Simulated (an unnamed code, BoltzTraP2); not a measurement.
## Strain and the band edges of TlBiSe2

What does a small strain do to the gap and valleys of TlBiSe2? The cell was relaxed beforehand at this level; its volume lies 7.8 % under that of the starting entry.

Program: the unnamed code. Level of theory: DFT LDA, scalar-relativistic, plane waves, PAW. Results are calculated unless marked as measured.

### 1. The starting structure

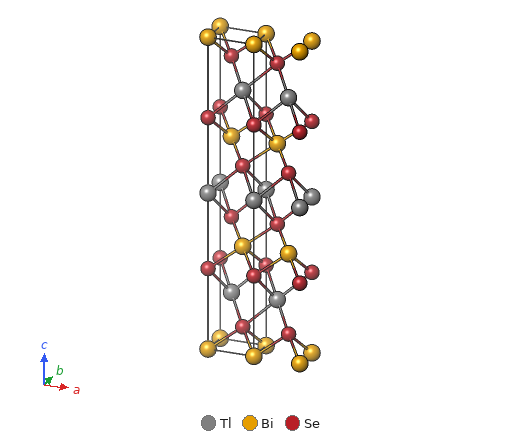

The starting structure, seen slightly off an axis (thallium grey, bismuth orange, selenium red). 2×1×1 cells are drawn. This picture shows the conventional cell, with its axes. Bonds to atoms that aren't drawn are left out. Some periodic images of atoms are drawn too.

### 2. Tighter thresholds

The runs that follow take small differences, which need a base closer to rest than an ordinary relaxation gives.

The input, input.yaml:

```yaml
crystal:
  lattice:
    - [2.1019259144, 1.2135476519, 7.2553406502]
    - [-2.1019259144, 1.2135476519, 7.2553406502]
    - [0.0, -2.4270948256, 7.2553407302]
  atoms:
    - { symbol: Tl, position: [0.5, 0.5, 0.5] }
    - { symbol: Bi, position: [1.0, 0.0, 0.0] }
    - { symbol: Se, position: [0.7420733715, 0.7420733715, 0.7420733715] }
    - { symbol: Se, position: [0.2579266285, 0.2579266285, 0.2579266285] }
kpoints:
  mp_grid: { grid: [12, 12, 12] }
hamiltonian:
  xc: lda
scf:
  occupations: { method: gaussian, width: 0.01 }
output:
  forces: true
  stress: true
  eigenvalues: true
relax:
  adjacent_minimum: "off"
  f_tol: 0.001
  max_steps: 60
  cell: { stress_tol: 0.01 }
```

On the command line:

```console
$ dft run input.yaml --threads 2 --pin off --max-ram 5120MiB --backend cpu --events-out ev --progress --plain --runs-dir out
```

Numbers of over 12 decimals in the logs are rounded to 6 here.

The program printed:

```text
[...]
cell:  # Å, volume = 111.0410 Å³
    - [2.101926, 1.213548, 7.255341]
    - [-2.101926, 1.213548, 7.255341]
    - [0.0, -2.427095, 7.255340730195]
  atoms:
    - { symbol: Tl, position: [0.5, 0.5, 0.5] }
    - { symbol: Bi, position: [1.0, 1.1102230246251565e-16, 5.551115123125783e-17] }
    - { symbol: Se, position: [0.742073, 0.742073, 0.742073] }
    - { symbol: Se, position: [0.257927, 0.257927, 0.257927] }
[key lines of the parts left out:]
SCF converged after 6 iterations
Free energy (F): -34000.585956 eV
Fermi energy:    9.191614 eV
P = ⅓ Tr σ = 0.0052 GPa (0.052 kbar)
```

Wall time 12 s (2 threads of AMD EPYC 9R45, shared host); peak memory 0.83 GiB; 24 s of CPU time.

Little changed from the start: no atom moved by 0.005 Å and no cell edge by 0.1 %.

Numbers from this step:

```yaml
free_energy: -34000.5860 eV
pressure: 0.005178 GPa
energy_per_atom: -8500.1465 eV
volume_per_atom: 27.76 Å³
vbm_k: 0, -0.5, -0.5
cbm_k: 0, -0.5, -0.5
gap_on_the_ground_state_mesh: 0.2048 eV
direct_gap_on_the_ground_state_mesh: 0.2048 eV
```

### 3. Curvature at the band edges

The curvature is taken from levels at small steps around each extremum, in 13 directions and at two step lengths.

input.yaml, the sections that differ from step 2:

```yaml
scf:
  occupations: { method: gaussian, width: 0.01 }
  n_extra_bands: 10
output:
  eigenvalues: true
  eigenstates:
    kpoints:
      - [0.0, -0.5, -0.5]
      - [0.002676255, -0.502676255, -0.5]
      - [0.001545137, -0.498454863, -0.503090273]
      - [0.009237787, -0.490762213, -0.490762213]
      - [0.002984975, -0.500799821, -0.502185153]
      - [0.000799821, -0.502984975, -0.497814847]
      - [0.0084245, -0.495360297, -0.493467898]
      - [-0.004639703, -0.5084245, -0.506532102]
      [... 204 more points cut here ...]
checkpoint:
  read: start.run
  write: ck
  compress: false
  write_wavefunctions: false
  write_every: 100000
# crystal, kpoints, hamiltonian: as in step 2
# relax: removed
```

The program printed:

```text
[...]
Crystal: 4 atoms, lattice volume = 111.041 Å³
Basis set: ecut = 420 eV, 2137 PW (Γ), FFT grids on a1−a3, a2−a3, a3
Bands: 40, of which v1, the nominal top of the filled ones, is band 30 counted from 1 (29 counted from 0)
Symmetry: 12 space group operations
[...]
k-points: 189 of 1728
[...]
--- Band table (eV; the first three rows and the last of 189) ---
  k-point 0: bands = [... 26 lower, 6.9458, 7.6314, 7.6314, 9.0703, 9.3196, 10.5180, 10.5180, 14.2686, ... 6 higher]
  k-point 1: bands = [... 26 lower, 6.9433, 7.3344, 7.5913, 8.7916, 9.6026, 10.6888, 11.1948, 13.8021, ... 6 higher]
  k-point 2: bands = [... 26 lower, 6.8203, 7.4792, 7.8379, 8.1314, 10.4058, 11.0995, 11.5234, 13.2633, ... 6 higher]
  k-point 188: bands = [... 26 lower, 7.4577, 7.4775, 7.4775, 8.2939, 10.5372, 10.8939, 10.8939, 12.4152, ... 6 higher]
[key lines of the parts left out:]
SCF converged after 2 iterations
Free energy (F): -34000.585956 eV
Fermi energy:    9.191614 eV
```

It took 8.7 s on 2 threads; peak memory 0.85 GiB; 17 s of CPU time.

This step gave:

```yaml
gap: 0.2048 eV
least_direct_gap_at_the_extrema: 0.2048 eV
```

Principal masses from central differences at 0.008 and 0.03 1/Å; none where several bands meet, where no mass tensor could be fitted or where the gap at the point is too small for a parabola. Band extrema:

```csv
band,point,k1,k2,k3,valleys in the zone,degeneracy,E - E_VBM (eV),direct gap there (eV),m1 (m_e),m2 (m_e),m3 (m_e),DOS mass of one valley (m_e),conductivity mass (m_e),non-parabolicity (1/eV)
conduction,F,0,-0.5,-0.5,3,1,0.2048,0.2048,0.0649,0.119,0.126,0.0989,0.0944,3
conduction,Γ,0,0,0,1,1,0.2304,0.2493,-,-,-,-,-,-
valence,F,0,-0.5,-0.5,3,1,0,0.2048,0.0705,0.0914,0.131,0.0946,0.0916,3.1
valence,Γ,0,0,0,1,1,-0.0189,0.2493,-,-,-,-,-,-
```

The refined gap is 0.205 eV, within a few meV of the value on the ground-state mesh. Spin–orbit coupling is left out, and with these heavy atoms it can move the edges and change the masses.

### 4. Strained cell: uniform, +0.5 %

Uniform scaling of the cell gives the volume potentials and the stiffness against it.

The cell differs from the one that the last finished run ended in (a 7.651 → 7.689 Å, b 7.651 → 7.689 Å, c 7.651 → 7.689 Å).

The input, input.yaml:

```yaml
crystal:
  lattice:
    - [2.112435544, 1.2196153902, 7.2916173535]
    - [-2.112435544, 1.2196153902, 7.2916173535]
    - [0.0, -2.4392302997, 7.2916174338]
  atoms:
    - { symbol: Tl, position: [0.5, 0.5, 0.5] }
    - { symbol: Bi, position: [1.0, 0.0, 0.0] }
    - { symbol: Se, position: [0.7420733715, 0.7420733715, 0.7420733715] }
    - { symbol: Se, position: [0.2579266285, 0.2579266285, 0.2579266285] }
kpoints:
  mp_grid: { grid: [9, 9, 9] }
hamiltonian:
  xc: lda
scf:
  occupations: { method: gaussian, width: 0.01 }
  n_extra_bands: 7
output:
  forces: true
  stress: true
  eigenvalues: true
  eigenstates:
    kpoints:
      - [0.0, 0.5, 0.5]
      - [0.5, 0.0, 0.5]
      - [0.5, 0.5, 0.0]
      - [0.0, 0.0, 0.0]
      - [0.0, 0.5, 0.5]
      - [0.5, 0.0, 0.5]
      - [0.5, 0.5, 0.0]
  write_potential: true
  volumetric_format: npy
relax:
  adjacent_minimum: "off"
  f_tol: 0.002
  max_steps: 30
```

The program printed:

```text
[...]
--- Relaxed structure (4 steps of the walk, 4 accepted, 0 SCFs on fresh bases) ---
  F+E_penalty+E_count = -34000.58377936 eV   max|allowed force component| = 6.332e-5 eV/Å
  atoms:
    - { symbol: Tl, position: [0.500000, 0.500000, 0.5] }
    - { symbol: Bi, position: [1.0, 1.1102230246251565e-16, 0.0] }
    - { symbol: Se, position: [0.741607, 0.741607, 0.741607] }
    - { symbol: Se, position: [0.258393, 0.258393, 0.258393] }
[key lines of the parts left out:]
SCF converged after 4 iterations
Free energy (F): -34000.583779 eV
Fermi energy:    8.937735 eV
P = ⅓ Tr σ = -0.7161 GPa (-7.161 kbar)
```

It took 11 s on 2 threads; peak memory 0.64 GiB.

Relaxation path:

```
step  energy less that of the first step (eV)  largest force component (eV/Å)
   1                                   0.0000                          0.0619
   2                                  -0.0003                          0.0437
   3                                  -0.0006                          0.0003
   4                                  -0.0006                          0.0001
```

Forces are held to the 12 operations that the run works with; a distortion that breaks them can't arise in this run.

The atoms that moved most (Å):

```csv
atom,dx,dy,dz,length
Se4,0.000,0.000,0.010,0.010
Se3,0.000,0.000,-0.010,0.010
```

The relaxed structure:

```cif
data_structure
_symmetry_space_group_name_H-M 'P 1'
_symmetry_Int_Tables_number 1
_cell_length_a 7.6888
_cell_length_b 7.6888
_cell_length_c 7.6888
_cell_angle_alpha 31.893
_cell_angle_beta 31.893
_cell_angle_gamma 31.893
_cell_volume 112.71
loop_
_atom_site_label
_atom_site_type_symbol
_atom_site_fract_x
_atom_site_fract_y
_atom_site_fract_z
_atom_site_occupancy
Tl1 Tl 0.50000 0.50000 0.50000 1
Bi2 Bi 0.00000 0.00000 0.00000 1
Se3 Se 0.74161 0.74161 0.74161 1
Se4 Se 0.25839 0.25839 0.25839 1
```

From the run's Fermi level; bands 1 to 30 are filled. Levels at the listed points:

| k1 | k2 | k3 | band 28 (eV) | band 29 (eV) | band 30 (eV) | band 31 (eV) | band 32 (eV) | band 33 (eV) |
| --- | --- | --- | --- | --- | --- | --- | --- | --- |
| 0 | 0.5 | 0.5 | -1.589 | -1.53 | -0.1231 | 0.1519 | 1.403 | 1.776 |
| 0.5 | 0 | 0.5 | -1.589 | -1.53 | -0.1231 | 0.1519 | 1.403 | 1.776 |
| 0.5 | 0.5 | 0 | -1.589 | -1.53 | -0.1231 | 0.1519 | 1.403 | 1.776 |
| 0 | 0 | 0 | -1.512 | -1.512 | -0.0978 | 0.0978 | 1.364 | 1.364 |
| 0 | 0.5 | 0.5 | -1.589 | -1.53 | -0.1231 | 0.1519 | 1.403 | 1.776 |
| 0.5 | 0 | 0.5 | -1.589 | -1.53 | -0.1231 | 0.1519 | 1.403 | 1.776 |
| 0.5 | 0.5 | 0 | -1.589 | -1.53 | -0.1231 | 0.1519 | 1.403 | 1.776 |

The pressure is -0.72 GPa.

### 5. Strained cell: uniform, -0.5 %

The same strain reversed: the difference of the two runs gives the linear term.

The cell differs from the one that the last finished run ended in (a 7.689 → 7.612 Å, b 7.689 → 7.612 Å, c 7.689 → 7.612 Å).

Changes to input.yaml since step 4:

```diff
@@ -2,5 +2,5 @@
   lattice:
-    - [2.112435544, 1.2196153902, 7.2916173535]
-    - [-2.112435544, 1.2196153902, 7.2916173535]
-    - [0.0, -2.4392302997, 7.2916174338]
+    - [2.0914162848, 1.2074799137, 7.219063947]
+    - [-2.0914162848, 1.2074799137, 7.219063947]
+    - [0.0, -2.4149593515, 7.2190640265]
   atoms:
```

The program printed:

```text
[...]
Crystal: 4 atoms, lattice volume = 109.384 Å³
Basis set: ecut = 420 eV, 2125 PW (Γ), FFT grids on a1−a2, a2, −a2+a3
Bands: 37, of which v1, the nominal top of the filled ones, is band 30 counted from 1 (29 counted from 0)
Symmetry: 12 space group operations
[...]
k-points: 85 of 729
[...]
--- Relaxed structure (4 steps of the walk, 4 accepted, 0 SCFs on fresh bases) ---
  F+E_penalty+E_count = -34000.58414040 eV   max|allowed force component| = 4.455e-5 eV/Å
  atoms:
    - { symbol: Tl, position: [0.500000, 0.500000, 0.5] }
    - { symbol: Bi, position: [1.0, -5.551115123125783e-17, 0.0] }
    - { symbol: Se, position: [0.742586, 0.742586, 0.742586] }
    - { symbol: Se, position: [0.257414, 0.257414, 0.257414] }
[key lines of the parts left out:]
SCF converged after 4 iterations
Free energy (F): -34000.584140 eV
Fermi energy:    9.459020 eV
P = ⅓ Tr σ = 0.7231 GPa (7.231 kbar)
```

Run time: 10 s. Hardware: 2 threads; peak memory 0.63 GiB.

Relaxation path:

| step | energy less that of the first step (eV) | largest force component (eV/Å) |
| --- | --- | --- |
| 1 | 0.0000 | 0.0719 |
| 2 | -0.0003 | 0.0569 |
| 3 | -0.0008 | 0.0003 |
| 4 | -0.0008 | 0.0000 |

The run keeps the 12 symmetry operations that it works with, so distortions that break them were not tested.

The atoms that moved most (Å):

| atom | dx | dy | dz | length |
| --- | --- | --- | --- | --- |
| Se4 | 0.000 | 0.000 | -0.011 | 0.011 |
| Se3 | 0.000 | 0.000 | 0.011 | 0.011 |

The relaxed structure:

```xyz
4
Lattice="2.0914 1.2075 7.2191 -2.0914 1.2075 7.2191 0.0000 -2.4150 7.2191" Properties=species:S:1:pos:R:3 pbc="T T T"
Tl    0.0000    0.0000   10.8286
Bi    2.0914    1.2075    7.2191
Se    0.0000    0.0000   16.0823
Se    0.0000    0.0000    5.5749
```

From the run's Fermi level; bands 1 to 30 are filled. Levels at the listed points:

```
 k1   k2   k3  band 28 (eV)  band 29 (eV)  band 30 (eV)  band 31 (eV)  band 32 (eV)  band 33 (eV)
  0  0.5  0.5        -1.723        -1.652       -0.0881        0.0418         1.294         1.651
0.5    0  0.5        -1.723        -1.652       -0.0881        0.0418         1.294         1.651
0.5  0.5    0        -1.723        -1.652       -0.0881        0.0418         1.294         1.651
  0    0    0        -1.618        -1.618       -0.1517        0.1517         1.279         1.279
  0  0.5  0.5        -1.723        -1.652       -0.0881        0.0418         1.294         1.651
0.5    0  0.5        -1.723        -1.652       -0.0881        0.0418         1.294         1.651
0.5  0.5    0        -1.723        -1.652       -0.0881        0.0418         1.294         1.651
```

The pressure is 0.72 GPa.

From the first step to the last the energy fell by 0.001 eV, and the largest move was 0.011 Å (Se4 and 1 other atom alike).

### 6. Strained cell: along x, +0.5 %

A stretch along x gives the potentials and stresses for that axis.

The cell differs from the one that the last finished run ended in (a 7.612 → 7.653 Å, b 7.612 → 7.653 Å, c 7.612 → 7.651 Å).

Changes to input.yaml since step 5:

```diff
@@ -2,5 +2,5 @@
   lattice:
-    - [2.0914162848, 1.2074799137, 7.219063947]
-    - [-2.0914162848, 1.2074799137, 7.219063947]
-    - [0.0, -2.4149593515, 7.2190640265]
+    - [2.112435544, 1.2135476519, 7.2553406502]
+    - [-2.112435544, 1.2135476519, 7.2553406502]
+    - [0.0, -2.4270948256, 7.2553407302]
   atoms:
```

The program printed:

```text
[...]
Crystal: 4 atoms, lattice volume = 111.596 Å³
Basis set: ecut = 420 eV, 2173 PW (Γ), FFT grids on a1−a2, a2, −a2+a3
Bands: 37, of which v1, the nominal top of the filled ones, is band 30 counted from 1 (29 counted from 0)
Symmetry: 4 space group operations
[...]
k-points: 205 of 729
[...]
--- Relaxed structure (3 steps of the walk, 3 accepted, 0 SCFs on fresh bases) ---
  F+E_penalty+E_count = -34000.58689663 eV   max|allowed force component| = 3.598e-5 eV/Å
  atoms:
    - { symbol: Tl, position: [0.500000, 0.500000, 0.500000] }
    - { symbol: Bi, position: [1.0, 5.551115123125783e-17, -5.551115123125783e-17] }
    - { symbol: Se, position: [0.741618, 0.741618, 0.742653] }
    - { symbol: Se, position: [0.258382, 0.258382, 0.257347] }
[key lines of the parts left out:]
SCF converged after 5 iterations
Free energy (F): -34000.586897 eV
Fermi energy:    9.100253 eV
P = ⅓ Tr σ = -0.2687 GPa (-2.687 kbar)
```

Elapsed: 21 s, on 2 threads; peak memory 0.9 GiB.

Hardly anything moved in the relaxation; the energy changed by under 0.2 meV an atom.

From the run's Fermi level; bands 1 to 30 are filled. Levels at the listed points:

```
 k1   k2   k3  band 28 (eV)  band 29 (eV)  band 30 (eV)  band 31 (eV)  band 32 (eV)  band 33 (eV)
  0  0.5  0.5        -1.617        -1.556       -0.0896        0.1359         1.387         1.753
0.5    0  0.5        -1.617        -1.556       -0.0896        0.1359         1.387         1.753
0.5  0.5    0        -1.622         -1.58       -0.1126        0.1126         1.375         1.717
  0    0    0        -1.554        -1.536       -0.1188        0.1188         1.326         1.344
  0  0.5  0.5        -1.617        -1.556       -0.0896        0.1359         1.387         1.753
0.5    0  0.5        -1.617        -1.556       -0.0896        0.1359         1.387         1.753
0.5  0.5    0        -1.622         -1.58       -0.1126        0.1126         1.375         1.717
```

### 7. Strained cell: along x, -0.5 %

The same strain reversed: the difference of the two runs gives the linear term.

The cell differs from the one that the last finished run ended in (γ 32.0 → 31.7°; other edges change by under 0.2 %).

Changes to input.yaml since step 6:

```diff
@@ -2,4 +2,4 @@
   lattice:
-    - [2.112435544, 1.2135476519, 7.2553406502]
-    - [-2.112435544, 1.2135476519, 7.2553406502]
+    - [2.0914162848, 1.2135476519, 7.2553406502]
+    - [-2.0914162848, 1.2135476519, 7.2553406502]
     - [0.0, -2.4270948256, 7.2553407302]
```

The program printed:

```text
[...]
Crystal: 4 atoms, lattice volume = 110.486 Å³
Basis set: ecut = 420 eV, 2129 PW (Γ), FFT grids on a1−a2, a2, −a2+a3
Bands: 37, of which v1, the nominal top of the filled ones, is band 30 counted from 1 (29 counted from 0)
Symmetry: 4 space group operations
[...]
k-points: 205 of 729
[...]
--- Relaxed structure (3 steps of the walk, 3 accepted, 0 SCFs on fresh bases) ---
  F+E_penalty+E_count = -34000.58699659 eV   max|allowed force component| = 7.604e-5 eV/Å
  atoms:
    - { symbol: Tl, position: [0.5, 0.5, 0.500000] }
    - { symbol: Bi, position: [1.0, 5.551115123125783e-17, 0.0] }
    - { symbol: Se, position: [0.742576, 0.742576, 0.741551] }
    - { symbol: Se, position: [0.257424, 0.257424, 0.258449] }
[key lines of the parts left out:]
SCF converged after 5 iterations
Free energy (F): -34000.586997 eV
Fermi energy:    9.291489 eV
P = ⅓ Tr σ = 0.2279 GPa (2.279 kbar)
```

Run time: 21 s. Hardware: 2 threads; peak memory 0.89 GiB; 42 s of CPU time.

Hardly anything moved in the relaxation; the energy changed by under 0.2 meV an atom.

From the run's Fermi level; bands 1 to 30 are filled. Levels at the listed points:

| k1 | k2 | k3 | band 28 (eV) | band 29 (eV) | band 30 (eV) | band 31 (eV) | band 32 (eV) | band 33 (eV) |
| --- | --- | --- | --- | --- | --- | --- | --- | --- |
| 0 | 0.5 | 0.5 | -1.694 | -1.626 | -0.1229 | 0.059 | 1.312 | 1.676 |
| 0.5 | 0 | 0.5 | -1.694 | -1.626 | -0.1229 | 0.059 | 1.312 | 1.676 |
| 0.5 | 0.5 | 0 | -1.689 | -1.602 | -0.0986 | 0.0818 | 1.325 | 1.713 |
| 0 | 0 | 0 | -1.593 | -1.574 | -0.1303 | 0.1303 | 1.3 | 1.319 |
| 0 | 0.5 | 0.5 | -1.694 | -1.626 | -0.1229 | 0.059 | 1.312 | 1.676 |
| 0.5 | 0 | 0.5 | -1.694 | -1.626 | -0.1229 | 0.059 | 1.312 | 1.676 |
| 0.5 | 0.5 | 0 | -1.689 | -1.602 | -0.0986 | 0.0818 | 1.325 | 1.713 |

### 8. Strained cell: along z, +0.5 %

A stretch along z gives the potentials and stresses for that axis.

The cell differs from the one that the last finished run ended in (a 7.648 → 7.685 Å, b 7.648 → 7.685 Å, c 7.651 → 7.685 Å).

Changes to input.yaml since step 7:

```diff
@@ -2,5 +2,5 @@
   lattice:
-    - [2.0914162848, 1.2135476519, 7.2553406502]
-    - [-2.0914162848, 1.2135476519, 7.2553406502]
-    - [0.0, -2.4270948256, 7.2553407302]
+    - [2.1019259144, 1.2135476519, 7.2916173535]
+    - [-2.1019259144, 1.2135476519, 7.2916173535]
+    - [0.0, -2.4270948256, 7.2916174338]
   atoms:
```

The program printed:

```text
[...]
Crystal: 4 atoms, lattice volume = 111.596 Å³
Basis set: ecut = 420 eV, 2173 PW (Γ), FFT grids on a1−a2, a2, −a2+a3
Bands: 37, of which v1, the nominal top of the filled ones, is band 30 counted from 1 (29 counted from 0)
Symmetry: 12 space group operations
[...]
k-points: 85 of 729
[...]
--- Relaxed structure (4 steps of the walk, 4 accepted, 0 SCFs on fresh bases) ---
  F+E_penalty+E_count = -34000.58704040 eV   max|allowed force component| = 2.735e-5 eV/Å
  atoms:
    - { symbol: Tl, position: [0.500000, 0.500000, 0.500000] }
    - { symbol: Bi, position: [1.0, 5.551115123125783e-17, 5.551115123125783e-17] }
    - { symbol: Se, position: [0.741880, 0.741880, 0.741880] }
    - { symbol: Se, position: [0.258120, 0.258120, 0.258120] }
[key lines of the parts left out:]
SCF converged after 3 iterations
Free energy (F): -34000.587040 eV
Fermi energy:    9.126212 eV
P = ⅓ Tr σ = -0.2431 GPa (-2.431 kbar)
```

Run time: 11 s. Hardware: 2 threads; peak memory 0.64 GiB; 22 s of CPU time.

(Continued in part 2 of 2.)

[Launcher and loader lines and one remark on files are left out of these logs.]

[Logs are printed without paths, hosts, clocks, repeated set-up lines and the standing remarks that a program may print on its own settings, such as how far it seeks lower states.]

[Hosts, paths, dates, database ids (printed as entryN), source tags and the programs' standing remarks are cut or masked in the printed files.]
